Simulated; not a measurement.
# The substitutional impurity F_N in AlN (P6_3mc) at charge −1, part 2 of 2

Wanted: the geometry of F_N at charge −1 in AlN (P6_3mc), and the states that it brings. We take a cell of 72 host atoms with 1 N taken out and 1 F put in.

Plane-wave PAW DFT, r2SCAN; relaxation and single points of a defect supercell at fixed charge in a uniform background.

So far: Starting point; Geometry, r2SCAN.

**2. Geometry, r2SCAN (continued)**

Level of this step: plane-wave PAW DFT, r2SCAN; relaxation of all atoms of a defect supercell at fixed charge in a uniform background; PAW set soft_1.

Relaxation path:

```tsv
step	energy less that of the first step (eV)	largest force component (eV/Å)
1	0.0000	1.8905
2	-1.8554	1.1603
3	-2.9458	1.7238
4	-3.4737	1.9632
5	-4.1493	1.6885
6	-4.8009	1.3128
7	-5.3017	0.8260
8	-5.6272	0.4958
9	-5.7096	0.4077
10	-5.5421	1.7098
11	-5.7853	0.2083
12	-5.7180	0.4723
13	-5.8082	0.0937
14	-5.8152	0.0839
15	-5.8147	0.2374
16	-5.8174	0.0394
17	-5.8177	0.0191
```

Relaxation steps 10, 12, 15 were tried and not accepted.

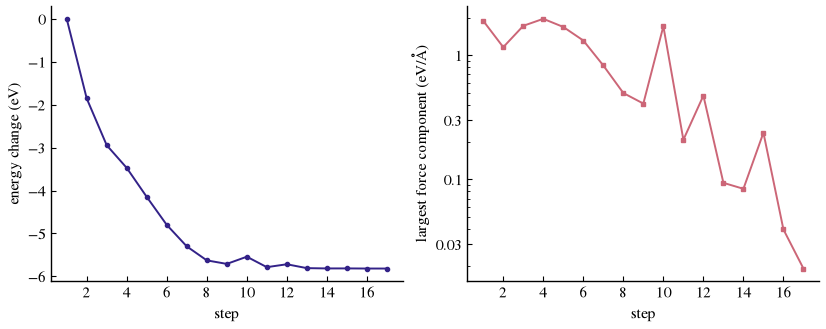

Energy and largest force along the relaxation.

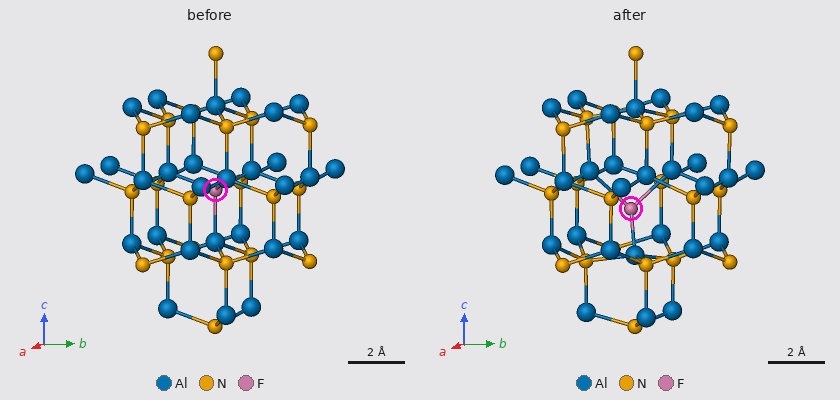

Before and after: the atoms that start within 5 Å of the centre. F35, which moves most, is ringed if it is among them.

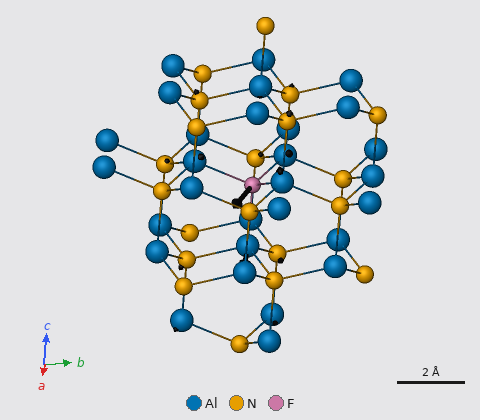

Displacements in the relaxation from the typed sites near the centre, exaggerated, the mean shift taken out; the longest in the cell stands for 1.06 Å.

The atoms that moved most (Å, from the sites as typed, ahead of the random displacement, the mean shift of all atoms taken out):

```tsv
atom	dx	dy	dz	length
F35	-0.675	-0.374	-0.725	1.059
Al33	-0.058	-0.029	-0.445	0.450
Al58	-0.145	-0.050	0.148	0.213
Al34	0.165	0.057	0.075	0.189
N64	0.064	0.033	0.160	0.176
Al26	0.106	0.085	0.097	0.167
N36	-0.053	0.062	-0.125	0.149
N28	0.026	-0.074	-0.119	0.142
```

The largest force component ends at 0.0191 eV/Å, within the tolerance of 0.02 eV/Å. The energy fell by 5.82 eV, counted from the randomly displaced start.

Neighbours of F35 at the end:

```tsv
atom	distance (Å)
Al33	1.767
Al34	2.050
Al26	2.094
N36	2.492
N28	2.503
N11	2.547
N3	2.559
Al9	2.693
Al1	2.708
```

**3. Levels and charges at this geometry**

Defect states can disperse in a cell of this size, so the energy is taken again at a 2×2×2 shifted mesh, on the relaxed structure. This run also reports how far each state near the gap is spread, and the spin density at the nuclei.

The sampling is now a 2×2×2 shifted mesh.

qm1_M1.point/input.yaml reads:

```yaml
crystal:
  checkpoint: "../qm1_M1.relax.run"
  host: checkpoint
total_charge: -1
basis:
  ecutwfc: 500
  xc_grid: 2
hamiltonian:
  xc: r2scan
  pseudopotentials: { kind: paw, paw: { folder: soft_1 } }
kpoints:
  mp_grid: { grid: [2, 2, 2], shift: [0.5, 0.5, 0.5] }
magnetization:
  spin_polarized: true
  initial_magnetization: 1
  spin_locking: { lock_magnetization: hard }
scf:
  occupations: { method: fermi_dirac, width: 0.01 }
  max_iter: 80
output:
  forces: true
  eigenvalues: true
  charged_corrections:
    epsilon: [4.49, 4.49, 4.72]
    static_epsilon: [8.15, 8.15, 9.65]
    defect_position: [0.555556, 0.444444, 0.440398]
  eigenstates: { localisation: true }
  populations: true
  efg: {}
  band_densities: [{ bands: [v1, v1] }, { bands: [c1, c1] }]
  write_density: true
  write_potential: true
  volumetric_format: npy
checkpoint:
  read: "../qm1_M1.relax.run"
  write: "../qm1_M1.point.run"
  compress: false
  write_wavefunctions: false
  write_every: 100000
```

Launch:

```console
$ dft run input.yaml --threads 4 --pin off --max-ram 7536MiB --backend cpu --events-out ev --progress --plain --runs-dir out
```

Numbers of over 12 decimals in the logs are rounded to 6 here.

The program printed:

```text
[...]
crystal.checkpoint: the structure is that of <dir>, a `relax` run, at its step 17: its result, under r2scan at a charge of -1 e; 72 atoms read, 0 with a starting moment; crystal.structure_sha256 for this input is
[...]
Crystal: 72 atoms, lattice volume = 748.907 Å³
Basis set: ecut = 500 eV, 18913 PW (Γ), exchange–correlation on 144×144×150 points (8 copies of the dense FFT grid, shifted against one another)
Bands: 218, of which v1, the nominal top of the filled ones, is band 146 counted from 1 (145 counted from 0)
Symmetry: 1 space group operations
[...]
k-points: 4 of 8 (time reversal used)
[...]
Stability of the state it starts from, as read at its close in the collinear treatment: not read, because the mixer in use, unlike msr1, does not test its closes by its own steps (another_mixer); its run was given moments
Starting moments: Σ|m| = 1 μB on 72 of 72 sites; this step starts from the density that it was given
[...]
SCF iter  10: F=-33833.978662 eV  HF=-33833.978662 eV  |F-HF|=6.40e-10  |Δ(HF+E_count)|=  4.44e-10  Δρ=4.94e-7 (↑4.84e-7 ↓4.94e-7)  dr2=4.83e-9  dr2_τ=4.96e-11  dr2_m=1.73e-10  M=1.000 μB ∫|m|=1.209 μB  ethr=7.11e-12  ⟨swp⟩=6.1  Hψ=6890  notcnv=0
SCF 1 converged in 10 iterations: F = -33833.978662 eV  dr2 = 4.83e-9
[...]
this state was not tested for a lower state beside it, because the mixer in use, unlike msr1, does not test its closes by its own steps (another_mixer; see scf.mixing.algorithm and scf.lower_state_search)
SCF converged after 10 iterations
Magnetization: 1.0000 μB (146.0000 up, 145.0000 down)
Absolute magnetization: 1.2173 μB (∫|ρ↑−ρ↓|, with the PAW one-centre terms)
[...]
Per-site moments (μB) at R_I (Å): [(6.20419962668756e-5, 0.783765), (-1.8983433652560326e-6, 0.783586), (-0.000347841, 0.777582), [... 69 left out ...]
Free energy (F): -33833.978662 eV
[...]
Internal energy: -33833.978662 eV  (E = F + TS)
E sigma→0 (E₀):  -33833.978662 eV
Fermi energy:    11.576137 (↑ 11.618332, ↓ 10.619571) eV
[...]
--- Forces (eV/Å), atoms counted from 1 ---
  atom   1  Al     0.02908443    -0.00062152    -0.05572483
  atom   2  Al    -0.04717262     0.03051498    -0.00984302
  atom   3  N      0.00413539     0.02883086     0.02743494
  [... 7 atoms left out ...]
  atom  11  N      0.03918395    -0.02343058     0.01920682
  [... 14 atoms left out ...]
  atom  26  Al     0.08491489     0.01396596    -0.00458533
  [... 6 atoms left out ...]
  atom  33  Al     0.03433112    -0.01285188    -0.04429640
  atom  34  Al    -0.09943335     0.02391309    -0.01857271
  atom  35  F      0.01230981    -0.01004101     0.01630953
  [... 1 atom left out ...]
  atom  37  Al     0.01844877    -0.00983262     0.00809135
  [... 20 atoms left out ...]
  atom  58  Al     0.06204370    -0.08823266    -0.00411991
  atom  59  N      0.07032104     0.00274889     0.01372941
  atom  60  N     -0.05381274     0.02564439     0.01419986
  [... 12 atoms left out ...]
  max |Σ_I F_I| component: 5.01e-2 eV/Å
--- PAW observables at the nuclei: V_zz in 10²¹ V/m², potentials from the cell's mean, atoms counted from 1 ---
  [... 4 lines on atoms farther from the defect left out ...]
  atom   3  N  V_zz =    -0.906707   η = 0.7830   by run symmetry: allowed
            electrostatic potential = -516.738713 V   contact ρ = 1411.117232 e/Å³   contact ρ_s (e/Å³): all electrons +0.004386, valence +0.003441
  [... 14 lines on atoms farther from the defect left out ...]
  atom  11  N  V_zz =    -0.894915   η = 0.7331   by run symmetry: allowed
[...]
atom  26  Al V_zz =    +2.944768   η = 0.4540   by run symmetry: allowed
[...]
atom  33  Al V_zz =    +5.637939   η = 0.1482   by run symmetry: allowed
[...]
atom  34  Al V_zz =    +2.960170   η = 0.3822   by run symmetry: allowed
[...]
atom  35  F  V_zz =    -6.358383   η = 0.8896   by run symmetry: allowed
[...]
atom  37  Al V_zz =    +2.413793   η = 0.2403   by run symmetry: allowed
[...]
atom  58  Al V_zz =    +1.605282   η = 0.8225   by run symmetry: allowed
[...]
atom  59  N  V_zz =    +0.662136   η = 0.8963   by run symmetry: allowed
[...]
atom  60  N  V_zz =    -0.412172   η = 0.8071   by run symmetry: allowed
[...]
F Makov-Payne    = n/a  (the rows are of the electrons' constant alone; dft place-levels tells what screens the charge)
[...]
--- Band table (eV; the first three rows and the last of 8) ---
[...]
[... further k-points left out ...]
--- Löwdin populations: 72 sites ---
  site symbol       q [e]    m [muB]
     0     Al      1.8702     0.0009
     1     Al      1.8917     0.0014
     2      N      6.0586    -0.0009
  [... 7 atoms left out ...]
    10      N      6.0557    -0.0005
  [... 14 atoms left out ...]
    25     Al      2.1266     0.2067
  [... 6 atoms left out ...]
    32     Al      1.8004     0.0008
    33     Al      2.1255     0.1810
    34      F      7.4635     0.0077
  [... 1 atom left out ...]
    36     Al      1.9230    -0.0143
  [... 20 atoms left out ...]
    57     Al      2.3452     0.2164
    58      N      6.0609     0.0373
    59      N      6.0702    -0.0004
  [... 12 atoms left out ...]
  spilling = 0.008692 (of n_electrons = 291.000000)
--- Band densities, each state counted as filled ---
  window                                       electrons  max residual (eV)  cut levels
  bands: [v1, v1]                    1.000000 + 1.000000             2.5e-4           0
  bands: [c1, c1]                    1.000000 + 1.000000             2.8e-4           0
```

The job ended after 3.6 min (4 threads of Arm Neoverse V1, shared host; peak memory 4.6 GiB; 14 min of CPU time).

Under r2SCAN at a 2×2×2 shifted mesh the largest force component on this structure is 0.10 eV/Å.

From eigenstates.tsv, first k-point; energies on the run's zero. The participation number counts the atoms that a state is spread over, of 72; bands count from 0.

```tsv
spin	band	energy (eV)	occupation	participation	largest share on	share
down	139	6.381	1.00	33.8	N59	0.06
down	140	6.560	1.00	28.2	N67	0.10
down	141	6.582	1.00	37.8	N11	0.05
down	142	6.606	1.00	32.8	N3	0.06
down	143	6.707	1.00	40.2	N64	0.05
down	144	9.091	1.00	9.0	Al58	0.24
down	145	12.170	0.00	16.6	Al58	0.14
down	146	12.456	0.00	16.3	Al58	0.15
down	147	12.903	0.00	63.3	Al17	0.03
down	148	12.942	0.00	62.8	Al26	0.03
down	149	13.042	0.00	66.5	N28	0.02
up	140	6.541	1.00	27.8	N67	0.10
up	141	6.572	1.00	38.4	N51	0.05
up	142	6.593	1.00	34.1	N39	0.06
up	143	6.697	1.00	40.4	N64	0.05
up	144	8.667	1.00	9.6	Al58	0.23
up	145	10.996	1.00	10.3	Al58	0.18
up	146	12.258	0.00	18.7	Al58	0.11
up	147	12.786	0.00	49.5	Al58	0.05
up	148	12.908	0.00	65.4	Al17	0.03
up	149	13.013	0.00	65.9	N28	0.02
up	150	13.145	0.00	63.2	Al70	0.03
```

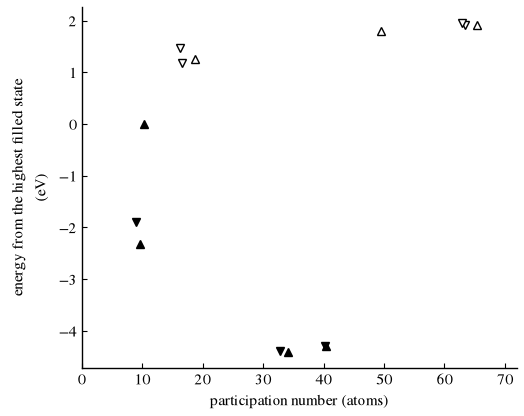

States next to the filling edge at the first k-point: energy against spread. Filled marks are occupied, open marks empty; triangles up and down are the spins.

Under r2SCAN at the first k-point of a 2×2×2 shifted mesh, the highest filled state is spin up, spread over 10 of 72 atoms, and the lowest empty one, 1.17 eV above it, is spin down, spread over 17 of 72 atoms.

Valence electrons by atom (Löwdin), nearest atoms first, with the excess over far atoms of the same element, which can also hold differences between inequivalent host sites (the log counts sites from 0):

```tsv
atom	distance from the centre (Å)	electrons	excess
F35	1.06	7.463	-
Al58	1.80	2.345	0.474
Al34	1.81	2.126	0.255
Al26	1.85	2.127	0.256
Al33	2.35	1.800	-0.071
Al37	3.01	1.923	0.052
N3	3.06	6.059	-0.018
N11	3.06	6.056	-0.021
```

The largest moments in the atoms' spheres: N43 0.04, N67 0.04, N27 0.04, Al26 0.03, Al34 0.03, N59 0.02 μB.

Isotropic hyperfine couplings from the contact spin densities (Fermi contact term with core polarisation, no dipolar part), the largest:

```tsv
atom	isotope	distance from the centre (Å)	contact spin density (e/Å³)	A (MHz)
Al26	27Al	1.85	1.93	332.9
Al34	27Al	1.81	1.48	255.6
F35	19F	1.06	-0.171	-106.7
Al42	27Al	4.78	0.257	44.4
N43	14N	3.14	0.699	33.5
N67	14N	3.13	0.596	28.5
N27	14N	3.13	0.581	27.8
Al18	27Al	4.77	0.123	21.3
N59	14N	3.10	0.426	20.4
N32	14N	3.19	0.328	15.7
```

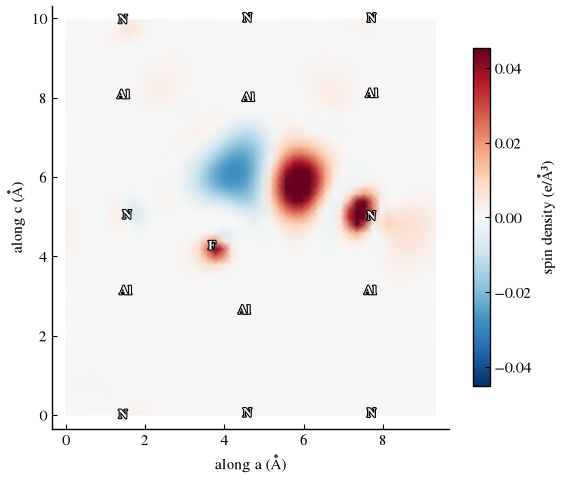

Spin density in the ac plane at fractional y = 0.444, through the centre, with atoms of Al and N and F within 0.45 Å of it.

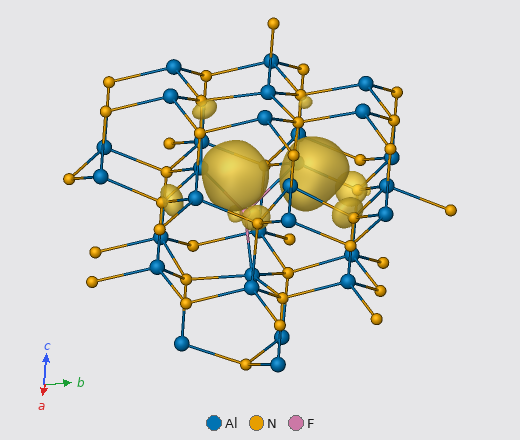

Surface of spin density = 0.032 e/Å³, which holds about 50 % of the integral of its size. Atoms within 5.5 Å of the centre are drawn.

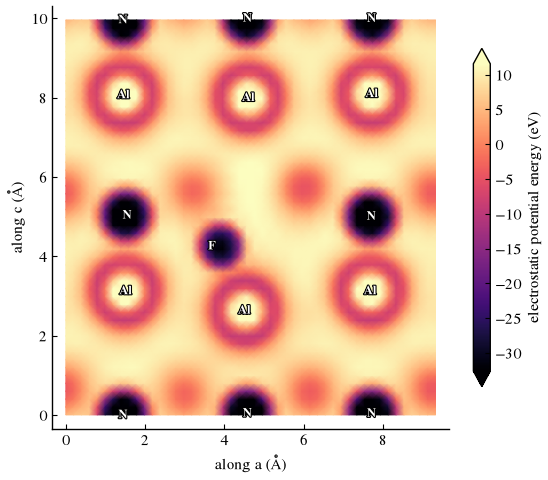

Electrostatic potential energy in the ac plane at fractional y = 0.444, through the centre, with atoms of Al and N and F within 0.45 Å of it. With pseudopotentials it is smooth inside the atoms' cores, unlike the true potential.

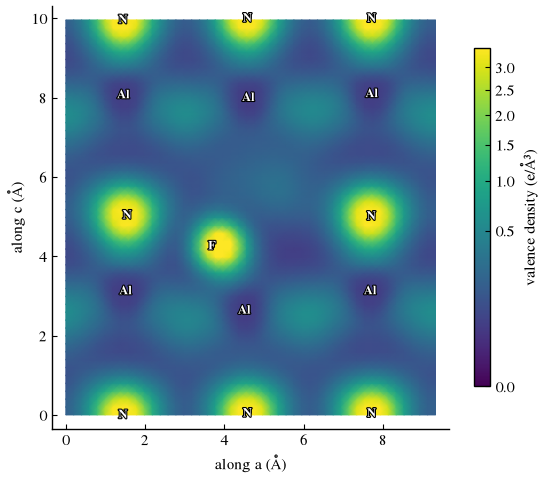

Valence density in the ac plane at fractional y = 0.444, through the centre, with atoms of Al and N and F within 0.45 Å of it. It is the smooth field of the valence electrons, not physical close to the nuclei. The colour scale is stretched toward low values.

From the caveats of place-levels on the r2SCAN run of this state at a 2×2×2 shifted mesh, each cut to its opening words:

- charge −1 (1 μB): it parts from the run at its places by a charge that spreads by about 1.6 Å along one vector (1.4 Å or more is wide), by its potential at epsilon [4.49, 4.49, [...]
- charge −1 (1 μB): its displacements don't fall off away from the defect: farther atoms stand 0.031 Å off the host's places
- charge −1 (1 μB): flagged: stability check not made

**4. What came out**

| Item | Value |
| --- | --- |
| charge | −1 |
| total moment | 1.00 μB, locked in the input |
| energy gained in the first finished relaxation of this state as set up | 5.82 eV, from the randomly displaced start |
| largest displacement from the ideal sites | 1.06 Å |
| neighbours of F35 | Al 1.77, Al 2.05, Al 2.09, N 2.49, N 2.50, N 2.55, N 2.56 Å |
| correction by place-levels, image charge and alignment (r2SCAN) | 0.20 eV |
| move of F35 off its site | 1.06 Å |
| highest filled state at the first k-point | spin up, spread over 10 of 72 atoms |
| lowest empty state at the first k-point | 1.17 eV above it, spin down, spread over 17 of 72 atoms |
| largest contact hyperfine coupling | 333 MHz (27Al, Al26) |

At charge −1 the cell relaxes by 5.82 eV from its start (a figure that depends in part on that start) in its first finished relaxation; after the last one (r2SCAN) atoms stand up to 1.06 Å from the ideal sites; at the first k-point the highest filled state is spread over 10 of 72 atoms and the lowest empty one lies 1.17 eV above it. place-levels (r2SCAN) holds charge −1 at 1 μB, and puts (0/−1) at 4.74 eV above the valence top, with a gap of 4.88 eV. The energy fell by 5.818 eV from the randomly displaced start; against the sites as typed, F35 ends farthest off, by 1.06 Å, once the mean shift is taken out. F35 ends 1.06 Å from where it was put, so the defect's name tells the start alone. Against a neutral run at the same places, place-levels reads the difference in charge as wide (1.60 Å where it is widest against the cell, wide from 1.40 Å); the carrier so read can be that of either run. What this leaves open: r2SCAN makes the gap too small and tends to spread out bound carriers.

[Logs are printed without paths, hosts, clocks, repeated set-up lines and the standing remarks that a program may print on its own settings, such as how far it seeks lower states.]

[Hosts, paths, dates, database ids (printed as entryN), source tags and the programs' standing remarks are cut or masked in the printed files.]

[A defect's name tells the site on which it was built; relaxed atoms can leave that site.]

[For some hosts the program warned that the k-mesh of the response run may be too coarse for force constants and the static dielectric constant; such warnings are not shown here.]
